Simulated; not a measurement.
**BSi₂H (singlet): inputs that go wrong**

3 inputs are run for BSi₂H (singlet) as typed; the log has to tell whether the result can be used and what must change.

The runs use an electronic-structure code, Gaussian basis; the settings change from run to run.

15 further runs of the same task are left out: 7 that didn't finish, 8 set aside as unsound or not needed. Runs told in other sessions of the task aren't counted.

## (1) The system

The geometry is a PBE0/def2-TZVP stationary point (not a proven minimum).

4 atoms, charge 0, spin multiplicity 1.

Atoms are counted from 1 here; the program's logs count them from 0.

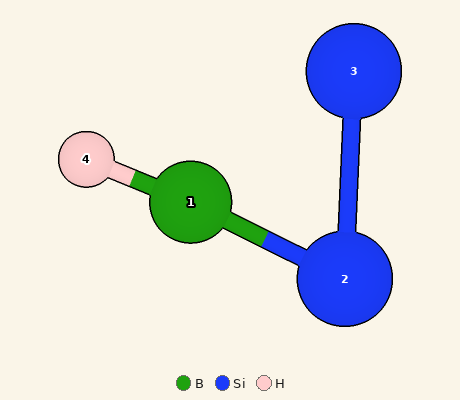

The structure; boron green, silicon blue, hydrogen pink; atoms are numbered from 1 in the order of the file.

## (2) Input 1

in.yaml

```yaml
crystal:
  periodic: [false, false, false]
  atoms:
    - {symbol: B, position_ang: [0.000000, 1.297772, 0.487019]}
    - {symbol: Si, position_ang: [0.000000, -0.443795, 0.988835]}
    - {symbol: Si, position_ang: [0.000000, -0.144007, -1.184960]}
    - {symbol: H, position_ang: [0.000000, 2.458969, 0.241204]}
basis:
  gaussian: {orbitals: STO-3G}
correlation: {method: fic_nevpt4_sd, electrons: outside_noble_gas, active_space: {window: {electrons: 6, orbitals: 3}, states: [{multiplicity: 1, weights: [1, 1, 1, 0.5]}], root: 3}}
accuracy: high
scf: {lower_state_search: full}
```

Run with:

```console
$ dft run in.yaml --threads 1 --pin off --events-out ev --progress --plain --max-ram 2393MiB
```

Output:

```text
Functional definition: HF
  name "HF"
  cite "Fock, Z. Phys. 61, 126 (1930) doi:10.1007/BF01340294"
  parent pbe
  exchange = exact_x
  correlation = 0
448 factors; integrals over basis functions are off by at most 1.2e-8 eV
mean field evaluation 1: about -16215.8218 eV, gradient 1.2e1 eV
mean field evaluation 2: about -16215.8357 eV, gradient 1.1e1 eV
mean field evaluation 4: about -16216.5190 eV, gradient 2.2e0 eV
mean field evaluation 8: about -16216.5522 eV, gradient 2.6e-3 eV
mean field -16216.55166513 eV, -595.9472817201 hartree, gradient 7.0e-8 eV, S^2 0.000000; 0 other end points of the search recorded, 0 dependent functions left out; unrestricted orbitals would lower it
reference -16216.55166513 eV, -595.9472817201 hartree; 17, 17 occupied and 7, 7 virtual orbitals, 448 factors
Error: 4 states are sought, and the space of determinants holds 1 states of this symmetry and spin
```

It took 0.18 s on 1 thread of Arm Neoverse V1, shared host.

What is wrong: The run stopped with an error. It says: «4 states are sought, and the space of determinants holds 1 states of this symmetry and spin». Cure: ask for fewer states or enlarge the space.

## (3) Input 2

in.yaml

```yaml
crystal:
  periodic: [false, false, false]
  atoms:
    - {symbol: B, position_ang: [0.000000, 1.297772, 0.487019]}
    - {symbol: Si, position_ang: [0.000000, -0.443795, 0.988835]}
    - {symbol: Si, position_ang: [0.000000, -0.144007, -1.184960]}
    - {symbol: H, position_ang: [0.000000, 2.458969, 0.241204]}
basis:
  gaussian: {orbitals: cc-pVDZ}
correlation: {method: fic_mrcisd_q, electrons: all, active_space: {window: {electrons: 2, orbitals: 2}, states: [{multiplicity: 1, irrep: Sigma, weights: [1]}]}}
```

The command is unchanged.

Output:

```text
Functional definition: HF
  name "HF"
  cite "Fock, Z. Phys. 61, 126 (1930) doi:10.1007/BF01340294"
  parent pbe
  exchange = exact_x
  correlation = 0
the irreps are read with x along [0.000, 1.000, 0.000], y along [0.000, 0.000, 1.000] and z along [1.000, 0.000, 0.000] of the geometry given
1051 factors; integrals over basis functions are off by at most 1.2e-7 eV
mean field evaluation 1: about -16407.3269 eV, gradient 1.3e1 eV
mean field evaluation 2: about -16407.3782 eV, gradient 1.3e1 eV
mean field evaluation 4: about -16408.2780 eV, gradient 2.3e0 eV
mean field evaluation 8: about -16408.3134 eV, gradient 2.3e-1 eV
mean field evaluation 16: about -16408.3154 eV, gradient 1.9e-6 eV
mean field -16408.31543009 eV, -602.9944701002 hartree, gradient 1.9e-6 eV, S^2 0.000000; 0 other end points of the search recorded, 0 dependent functions left out; unrestricted orbitals would lower it
reference -16408.31543009 eV, -602.9944701002 hartree; 17, 17 occupied and 38, 38 virtual orbitals, 1051 factors
Error: the irrep Sigma is not accepted for these orbitals, which take A', A'', or 1 to 2
```

It took 0.9 s on 1 thread of Arm Neoverse V1, shared host.

Diagnosis: The run stopped with an error. The symmetry label isn't among those of the (sub)group in which the program labels its orbitals. Fix: name an irrep that the log lists.

## (4) Input 3

in.yaml

```yaml
crystal:
  periodic: [false, false, false]
  atoms:
    - {symbol: B, position_ang: [0.000000, 1.297772, 0.487019]}
    - {symbol: Si, position_ang: [0.000000, -0.443795, 0.988835]}
    - {symbol: Si, position_ang: [0.000000, -0.144007, -1.184960]}
    - {symbol: H, position_ang: [0.000000, 2.458969, 0.241204]}
basis:
  gaussian: {orbitals: cc-pVDZ}
magnetization: {spin_polarized: false, initial_magnetization: 4}
correlation: {method: ccsd, electrons: outside_noble_gas}
```

The command is unchanged.

Output:

```text
Functional definition: HF
  name "HF"
  cite "Fock, Z. Phys. 61, 126 (1930) doi:10.1007/BF01340294"
  parent pbe
  exchange = exact_x
  correlation = 0
546 factors; integrals over basis functions are off by at most 1.3e-3 eV
mean field evaluation 1: about -16405.3863 eV, gradient 1.1e1 eV
mean field evaluation 2: about -16405.4515 eV, gradient 1.1e1 eV
mean field evaluation 4: about -16406.3855 eV, gradient 2.2e0 eV
mean field evaluation 8: about -16406.4536 eV, gradient 4.8e-1 eV
mean field evaluation 16: about -16406.4764 eV, gradient 7.4e-6 eV
mean field evaluation 32: about -16405.4676 eV, gradient 5.3e0 eV
mean field evaluation 64: about -16404.9516 eV, gradient 2.8e-2 eV
mean field evaluation 96: about -16404.6345 eV, gradient 4.7e-2 eV
mean field evaluation 128: about -16401.6813 eV, gradient 1.1e1 eV
mean field -16406.47641942 eV, -602.9268877046 hartree, gradient 7.4e-6 eV, S^2 6.000000; 4 other end points of the search recorded, 0 dependent functions left out
mean field evaluation 160: about -16406.3770 eV, gradient 2.1e0 eV
determinant -16406.47641942 eV, -602.9268877046 hartree, with singles and doubles -16413.20979698 eV, -603.1743347658 hartree
determinant -16404.95171275 eV, -602.8708557680 hartree, with singles and doubles -16411.91400419 eV, -603.1267152593 hartree
determinant -16404.63575455 eV, -602.8592445182 hartree, with singles and doubles -16411.61775653 eV, -603.1158283585 hartree
11 core orbitals not correlated: weight in the atoms' cores, before any rotation towards them, 1.000 or more for the frozen orbitals, at most 0.000 for the correlated occupied ones
reference -16406.47641942 eV, -602.9268877046 hartree; 8, 4 occupied and 36, 40 virtual orbitals, 546 factors
second order -5.66225972 eV of doubles, -0.08358940 eV of singles
cycle   1  -6.73356283 eV  change   -1.9e-4 eV  update   1.7e-3
cycle   2  -6.73388005 eV  change   -3.2e-4 eV  update   1.2e-3
cycle   3  -6.73364314 eV  change    2.4e-4 eV  update   6.4e-4
cycle   4  -6.73370516 eV  change   -6.2e-5 eV  update   3.7e-4
cycle   5  -6.73416932 eV  change   -4.6e-4 eV  update   1.4e-4
cycle   6  -6.73426275 eV  change   -9.3e-5 eV  update   6.8e-5
cycle   7  -6.73416749 eV  change    9.5e-5 eV  update   3.7e-5
cycle   8  -6.73415468 eV  change    1.3e-5 eV  update   1.4e-5
Total energy: -16413.21057410 eV, -603.1743633245 hartree
```

It took 4.3 s on 1 thread of Arm Neoverse V1, shared host.

**Diagnosis.** The run converged, which proves nothing about the input. Far too many unpaired electrons are asked for. Its energy belongs to the state of multiplicity 5, not to the singlet that was meant. Fix: set initial_magnetization to that of the wanted state.

## (5) Summary

```
input                   level                ended                                                                                            cause    time
    1  NEVPT4(SD)(6,3)/STO-3G  stopped by an error      4 states are sought, and the space of determinants holds 1 states of this symmetry and spin  0.18 s
    2   MRCISD+Q(2,2)/cc-pVDZ  stopped by an error  the symmetry label isn't among those of the (sub)group in which the program labels its orbitals   0.9 s
    3    CCSD on ROHF/cc-pVDZ            converged                                                    far too many unpaired electrons are asked for   4.3 s
```

2 stopped by an error, 1 converged. The input that converges on a wrong geometry or spin is the dangerous one: no error points at it, so geometry and ⟨S²⟩ have to be checked.
